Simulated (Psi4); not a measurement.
# P2 (SMILES P#P): BLYP/def2-TZVPPD

Aim: the vertical ionisation energy of P2 at BLYP/def2-TZVPPD, from 2 runs. 

The calculation is run with Psi4 1.11.

1 further run of the same task is left out (it didn't finish).

**What was measured.**

NIST CCCBDB quotes, for the gas: vertical ionisation energy 10.62 eV.

The results are compared with them further down.

### Step 1. The molecule

P2 has 2 atoms, charge 0, and is taken as a singlet. SMILES: `P#P`. The bond length is the measured one.

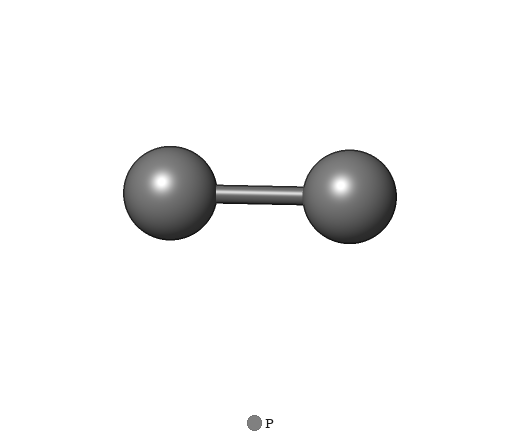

Viewed from a chosen angle; phosphorus grey.

### Step 2. A single-point energy at BLYP/def2-TZVPPD

Input file p2.inp:

```
memory 1.6 GB

molecule m {
  0 1
  P
  P 1 R2

  R2 = 1.8934
  symmetry c1
}

set {
  basis                def2-TZVPPD
  puream               true
  e_convergence        1e-09
  d_convergence        1e-08
  scf_type             pk
  dft_radial_points    99
  dft_spherical_points 590
}

energy("blyp")
```

On the command line:

```
$ psi4 -i p2.inp -o p2.out -n 1
```

p2.out:

```text
[...]
  Running in c1 symmetry.
[...]
  Nuclear repulsion =   62.884162036944126
[...]
  Multiplicity = 1
[...]
  Nalpha       = 15
  Nbeta        = 15
[...]
    Number of basis functions: 96
[...]
   @RKS iter   1:  -682.58056288934404   -1.64497e-01   6.67817e-03 ADIIS/DIIS
[...]
   @RKS iter   8:  -682.72304434345665   -2.65118e-10   7.94239e-09 DIIS
[...]
    Orbital Energies [Eh]
    ---------------------
    Doubly Occupied:
       1A    -76.376473     2A    -76.376432     3A     -6.317875
       4A     -6.317511     5A     -4.542292     6A     -4.542292
       7A     -4.542122     8A     -4.542122     9A     -4.538405
      10A     -4.536240    11A     -0.613564    12A     -0.416745
      13A     -0.257983    14A     -0.252510    15A     -0.252510
[...]
  @RKS Final Energy:  -682.72304434345665
   => Energetics <=
    Nuclear Repulsion Energy =             62.8841620369441259
    One-Electron Energy =               -1069.2675777914287210
    Two-Electron Energy =                 370.0960865057422780
    DFT Exchange-Correlation Energy =     -46.4357150947142685
    Empirical Dispersion Energy =           0.0000000000000000
    VV10 Nonlocal Energy =                  0.0000000000000000
    Total Energy =                       -682.7230443434566496
[...]
 Multipole Moments:
 ------------------------------------------------------------------------------------
     Multipole            Electronic (a.u.)      Nuclear  (a.u.)        Total (a.u.)
 ------------------------------------------------------------------------------------
 L = 1.  Multiply by 2.5417464519 to convert [e a0] to [Debye]
 Dipole X            :          0.0000000            0.0000000            0.0000000
 Dipole Y            :         -0.0000000            0.0000000           -0.0000000
 Dipole Z            :         -0.0000000            0.0000000           -0.0000000
 Magnitude           :                                                    0.0000000
[...]
```

It took 9.9 s on 1 thread of Intel Xeon Platinum 8259CL at 2.50GHz (Skylake/Cascade Lake), shared host; peak memory 0.64 GiB.

### Step 3. The doublet cation: energy and forces at UBLYP/def2-TZVPPD

Input file job.py:

```python
import psi4

psi4.set_memory('1600 MB')
psi4.set_num_threads(1)
psi4.core.set_output_file('output.dat', False)

molecule = psi4.geometry("""
1 2
P      0.000000     0.000000     0.000000
P      0.000000     0.000000     1.893400
units angstrom
symmetry c1
no_reorient
no_com
""")

psi4.set_options({
    'reference': 'uks',
    'puream': True,
    'e_convergence': 1e-09,
    'd_convergence': 1e-08,
    'scf_type': 'pk',
    'dft_radial_points': 99,
    'dft_spherical_points': 590,
    'maxiter': 200,
})

e_tot, wfn = psi4.gradient("blyp/def2-TZVPPD", molecule=molecule, return_wfn=True)
psi4.oeprop(wfn, "QUADRUPOLE", "MULLIKEN_CHARGES", "DIPOLE", title="BLYP")
print('gradient / Eh bohr^-1')
print(e_tot.np.round(6))
print(f'energy = {wfn.energy():.10f} Eh')
for k, v in sorted(psi4.core.scalar_variables().items()):
    print(f'{k:45s} {v:18.10f}')
```

On the command line:

```
$ python job.py
```

output.dat (excerpt; [...] marks lines left out):

```text
[...]
  Running in c1 symmetry.
[...]
  Nuclear repulsion =   62.884162036944126
[...]
  Multiplicity = 2
[...]
  Nalpha       = 15
  Nbeta        = 14
[...]
    Number of basis functions: 96
[...]
   @UKS iter   1:  -682.29745395865007    1.18602e-01   5.09349e-03 ADIIS/DIIS
[...]
   @UKS iter   9:  -682.34414154014473   -5.57066e-12   3.73172e-09 DIIS
[...]
   @S^2 Observed:                7.525635790E-01
[...]
  @UKS Final Energy:  -682.34414154014473
   => Energetics <=
    Nuclear Repulsion Energy =             62.8841620369441259
    One-Electron Energy =               -1060.4934967032645545
    Two-Electron Energy =                 361.4514341928250474
    DFT Exchange-Correlation Energy =     -46.1862410666493304
    Empirical Dispersion Energy =           0.0000000000000000
    VV10 Nonlocal Energy =                  0.0000000000000000
    Total Energy =                       -682.3441415401447330
[...]
  -Total Gradient:
     Atom            X                  Y                   Z
    ------   -----------------  -----------------  -----------------
       1       -0.000000000009    -0.000000000133     0.068679782336
       2        0.000000000009     0.000000000133    -0.068679782339
[...]
 Multipole Moments:
 ------------------------------------------------------------------------------------
     Multipole            Electronic (a.u.)      Nuclear  (a.u.)        Total (a.u.)
 ------------------------------------------------------------------------------------
 L = 1.  Multiply by 2.5417464519 to convert [e a0] to [Debye]
 Dipole X            :         -0.0000000            0.0000000           -0.0000000
 Dipole Y            :          0.0000000            0.0000000            0.0000000
 Dipole Z            :        -51.8811080           53.6701117            1.7890037
 Magnitude           :                                                    1.7890037
 L = 2.  Multiply by 1.3450342976 to convert [e a0^2] to [Debye ang]
 Quadrupole XX       :        -16.4986787            0.0000000          -16.4986787
 Quadrupole XY       :          0.0021575            0.0000000            0.0021575
[...]
  Mulliken Charges: (a.u.)
   Center  Symbol    Alpha    Beta     Spin     Total
       1     P     7.50000  7.00000  0.50000  0.50000
       2     P     7.50000  7.00000  0.50000  0.50000
   Total alpha = 15.00000, Total beta = 14.00000, Total charge =  1.00000
```

On the terminal:

```text
gradient / Eh bohr^-1
[[-0.      -0.       0.06868]
 [ 0.       0.      -0.06868]]
energy = -682.3441415401 Eh
CURRENT ENERGY                                   -682.3441415401
CURRENT REFERENCE ENERGY                         -682.3441415401
DD SOLVATION ENERGY                                 0.0000000000
DFT FUNCTIONAL TOTAL ENERGY                      -682.3441415401
DFT TOTAL ENERGY                                 -682.3441415401
DFT VV10 ENERGY                                     0.0000000000
DFT XC ENERGY                                     -46.1862410666
GRID ELECTRONS ALPHA                               15.0000000861
GRID ELECTRONS BETA                                14.0000000772
GRID ELECTRONS TOTAL                               29.0000001633
NUCLEAR REPULSION ENERGY                           62.8841620369
ONE-ELECTRON ENERGY                             -1060.4934967033
PCM POLARIZATION ENERGY                             0.0000000000
PE ENERGY                                           0.0000000000
SCF ITERATION ENERGY                             -682.3441415401
SCF ITERATIONS                                      9.0000000000
SCF TOTAL ENERGY                                 -682.3441415401
TWO-ELECTRON ENERGY                               361.4514341928
XC GRID RADIAL POINTS                              99.0000000000
XC GRID SPHERICAL POINTS                          590.0000000000
XC GRID TOTAL POINTS                           111250.0000000000
```

Wall time 27 s (1 thread of Intel Xeon Platinum 8259CL at 2.50GHz (Skylake/Cascade Lake), shared host); peak memory 0.64 GiB.

### Step 4. Summary of results

At BLYP/def2-TZVPPD:

| quantity | value |
| --- | --- |
| singlet P2: total energy | -682.72304 Eh |
| singlet P2: dipole moment | 0.00 D |
| singlet P2: HOMO energy | -6.87 eV |
| singlet P2: LUMO energy | -3.23 eV |
| singlet P2: HOMO–LUMO gap | 3.64 eV |
| doublet cation: total energy | -682.34414 Eh |
| doublet cation: HOMO energy (highest over α and β) | -13.99 eV |
| doublet cation: LUMO energy (lowest over α and β) | -13.78 eV |
| doublet cation: ⟨S²⟩ | 0.753 |
| doublet cation: largest force on an atom | 3.532 eV/Å |
| vertical ionisation energy (to the doublet cation) | 10.310 eV |

In words: Removing an electron at fixed nuclei costs 10.31 eV (238 kcal/mol). The negative HOMO energy of the first species, 6.87 eV, lies 3.44 eV below that difference. The measured vertical value is 10.62 eV (NIST CCCBDB): this level is 0.31 eV (2.9 %) too low.
